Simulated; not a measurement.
# SiN (doublet): the correlation ladder at distance Si1–N2 = 2.174 Å, cc-pVDZ, part 2 of 2

Gaussian basis; cc-pVDZ, core rule «outside noble gas», up to 6 orbitals frozen. The steps go on from the part before.

## (11) CASSCF and MRCISD+Q, 9 electrons in 8 orbitals

Contents of in.yaml:

```yaml
crystal:
  periodic: [false, false, false]
  atoms:
    - {symbol: Si, position_ang: [0.000000, 0.000000, 0.000000]}
    - {symbol: N, position_ang: [0.000000, 0.000000, 2.174000]}
basis:
  gaussian: {orbitals: cc-pVDZ}
magnetization: {spin_polarized: false, initial_magnetization: 1}
correlation: {method: fic_mrcisd_q, electrons: outside_noble_gas, active_space: {window: {electrons: 9, orbitals: 8}, shells: [{species: "N", l: s, shell: 2}, {species: "N", l: p, shell: 2}, {species: Si, l: s, shell: 3}, {species: Si, l: p, shell: 3}]}}
```

The run is started by

```console
dft run in.yaml --threads 1 --pin off --events-out ev --progress --plain --max-ram 2393MiB
```

Standard output, shortened:

```text
Functional definition: HF
  name "HF"
  cite "Fock, Z. Phys. 61, 126 (1930) doi:10.1007/BF01340294"
  parent pbe
[...]
572 factors; integrals over basis functions are off by at most 2.4e-7 eV
[...]
mean field -9337.67241477 eV, -343.1531319410 hartree, gradient 2.3e-6 eV, S^2 0.750000; 14 other end points of the search recorded, 0 dependent functions left out
reference -9337.67241477 eV, -343.1531319410 hartree; 11, 10 occupied and 21, 22 virtual orbitals, 572 factors
state -9341.84840978 eV, -343.3065969272 hartree
contracted CI cycle   1: correlation 0.00000000 eV, 0.0000000000 hartree, residual 1.67e1 eV
contracted CI cycle   2: correlation -3.76581631 eV, -0.1383911969 hartree, residual 3.04e0 eV
contracted CI cycle   3: correlation -3.89705025 eV, -0.1432139551 hartree, residual 6.68e-1 eV
contracted CI cycle   4: correlation -3.90379847 eV, -0.1434619478 hartree, residual 1.73e-1 eV
contracted CI cycle   5: correlation -3.90419372 eV, -0.1434764729 hartree, residual 4.76e-2 eV
contracted CI cycle   6: correlation -3.90422484 eV, -0.1434776166 hartree, residual 1.30e-2 eV
contracted CI cycle   7: correlation -3.90422740 eV, -0.1434777107 hartree, residual 3.41e-3 eV
contracted CI cycle   8: correlation -3.90422758 eV, -0.1434777172 hartree, residual 8.63e-4 eV
state -9341.84840978 eV, -343.3065969272 hartree; corrected -9346.02716349 eV, -343.4601632935 hartree
Total energy: -9346.02716349 eV, -343.4601632935 hartree
Checks for a lower state left out: starts, orbital_swaps
```

Wall time 3.7 s (1 thread of Arm Neoverse V1, shared host).

From the report: 980 determinants; active occupations 1.99, 1.96, 1.90, 1.68, 0.98, 0.33, 0.10, 0.06.

## (12) CASSCF and NEVPT2, 9 electrons in 8 orbitals

Contents of in.yaml:

```yaml
crystal:
  periodic: [false, false, false]
  atoms:
    - {symbol: Si, position_ang: [0.000000, 0.000000, 0.000000]}
    - {symbol: N, position_ang: [0.000000, 0.000000, 2.174000]}
basis:
  gaussian: {orbitals: cc-pVDZ}
magnetization: {spin_polarized: false, initial_magnetization: 1}
correlation: {method: sc_nevpt2, electrons: outside_noble_gas, active_space: {window: {electrons: 9, orbitals: 8}, shells: [{species: "N", l: s, shell: 2}, {species: "N", l: p, shell: 2}, {species: Si, l: s, shell: 3}, {species: Si, l: p, shell: 3}]}}
```

Same command.

Standard output, shortened:

```text
Functional definition: HF
  name "HF"
  cite "Fock, Z. Phys. 61, 126 (1930) doi:10.1007/BF01340294"
  parent pbe
[...]
572 factors; integrals over basis functions are off by at most 2.4e-7 eV
[...]
mean field -9337.67241477 eV, -343.1531319410 hartree, gradient 2.3e-6 eV, S^2 0.750000; 14 other end points of the search recorded, 0 dependent functions left out
reference -9337.67241477 eV, -343.1531319410 hartree; 11, 10 occupied and 21, 22 virtual orbitals, 572 factors
state -9341.84840978 eV, -343.3065969272 hartree
state -9341.84840978 eV, -343.3065969272 hartree; corrected -9345.15573156 eV, -343.4281387609 hartree
Total energy: -9345.15573156 eV, -343.4281387609 hartree
Checks for a lower state left out: starts, orbital_swaps
```

It took 2.9 s on 1 thread of Arm Neoverse V1, shared host.

From the report: 980 determinants; active occupations 1.99, 1.96, 1.90, 1.68, 0.98, 0.33, 0.10, 0.06.

## (13) How many determinants matter

Natural occupations of the CASSCF valence state about the gap (report; correlated orbitals 1 to 8): 1.994, 1.958, 1.898, 1.677, 0.981, 0.328, 0.101, 0.065. The count of effectively unpaired electrons, Σ n²(2 − n)², is 1.69; a single determinant of this spin has 1.

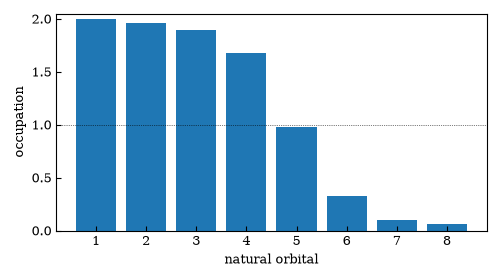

Natural occupations of the CASSCF valence state.

## (14) The ladder

No level here is safe as a reference; RCCSDT(Q) serves as a yardstick only. Rows without a time come out of other runs: HF, MP2 and CCSD of CCSD(T), CCSDT of CCSDT(Q), CASSCF and MRCISD of the multireference runs.

Differences are taken before rounding.

| method | energy from the lowest RHF (kJ/mol) | from RCCSDT(Q) (kJ/mol) | time |
| --- | --- | --- | --- |
| RHF | 0.0 | +806.8 |  |
| UHF | -246.9 | +559.9 |  |
| RMP2 | -687.7 | +119.2 |  |
| UMP2 | -642.4 | +164.4 |  |
| CISD | -657.0 | +149.8 | 1.4 s |
| RCCSD | -741.7 | +65.1 |  |
| UCCSD | -762.6 | +44.2 |  |
| RCCSD(T) | -793.2 | +13.6 | 4.2 s |
| UCCSD(T) | -784.1 | +22.7 | 3.9 s |
| BCCD(T) | -786.6 | +20.2 | 4.6 s |
| RCCSDT | -797.7 | +9.1 |  |
| UCCSDT | -800.3 | +6.5 |  |
| RCCSDT(Q) | -806.8 | 0 | 13 s |
| UCCSDT(Q) | -806.3 | +0.5 | 13 s |
| CASSCF pair | -222.1 | +584.7 |  |
| NEVPT2 pair | -677.3 | +129.5 | 1.8 s |
| MRCISD pair | -728.8 | +78.0 |  |
| MRCISD+Q pair | -791.1 | +15.8 | 2.2 s |
| CASSCF valence | -402.9 | +403.9 |  |
| NEVPT2 valence | -722.0 | +84.8 | 2.9 s |
| MRCISD valence | -779.6 | +27.2 |  |
| MRCISD+Q valence | -806.1 | +0.7 | 3.7 s |

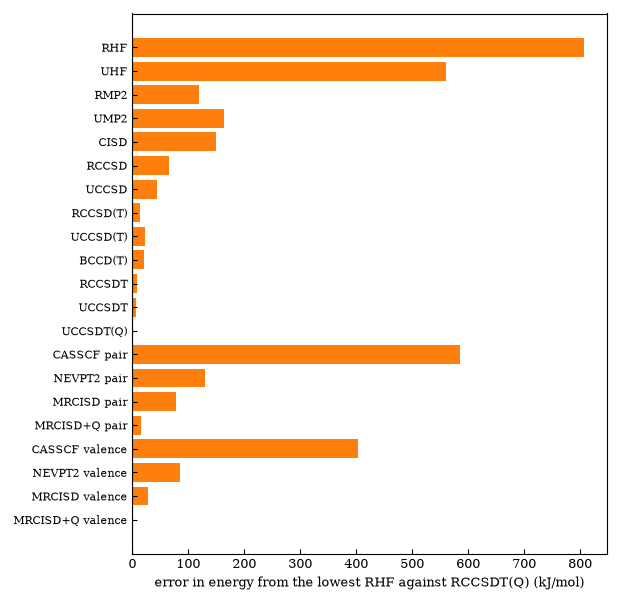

Deviations from RCCSDT(Q), method by method.

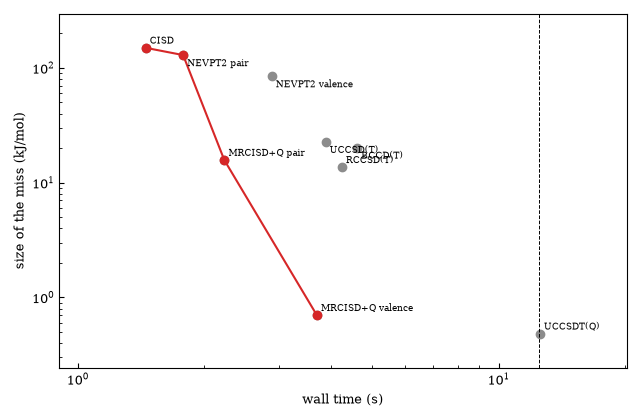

Accuracy for the time spent; red marks the levels that beat every quicker one drawn (of those quicker than the yardstick), and the dashed line is the time of RCCSDT(Q). Times are from a shared host.

The program flags RCCSD(T), BCCD(T), RCCSDT(Q) as in doubt (see the logs), so the zero of the table is itself unsure.

## (15) Outcome

This closing draws on all 2 parts.

```
                      quantity          value
RCCSDT(Q) below the RHF energy     -8.3620 eV
           RMP2 from RCCSDT(Q)  +119.2 kJ/mol
           UMP2 from RCCSDT(Q)  +164.4 kJ/mol
          RCCSD from RCCSDT(Q)   +65.1 kJ/mol
       RCCSD(T) from RCCSDT(Q)   +13.6 kJ/mol
       UCCSD(T) from RCCSDT(Q)   +22.7 kJ/mol
      UCCSDT(Q) from RCCSDT(Q)    +0.5 kJ/mol
    NEVPT2 pair from RCCSDT(Q)  +129.5 kJ/mol
  MRCISD+Q pair from RCCSDT(Q)   +15.8 kJ/mol
 NEVPT2 valence from RCCSDT(Q)   +84.8 kJ/mol
                 T1 diagnostic          0.093
effectively unpaired electrons           1.69
```

RCCSD(T) misses by +13.6 kJ/mol, 1.7 % of the correlation energy. CCSD(T) misses by +13.6 kJ/mol on the restricted determinant and by +22.7 kJ/mol on the unrestricted one; the two need not hold the same state or core. The occupations show some static correlation. Warnings: spin contamination; large T1 diagnostic.
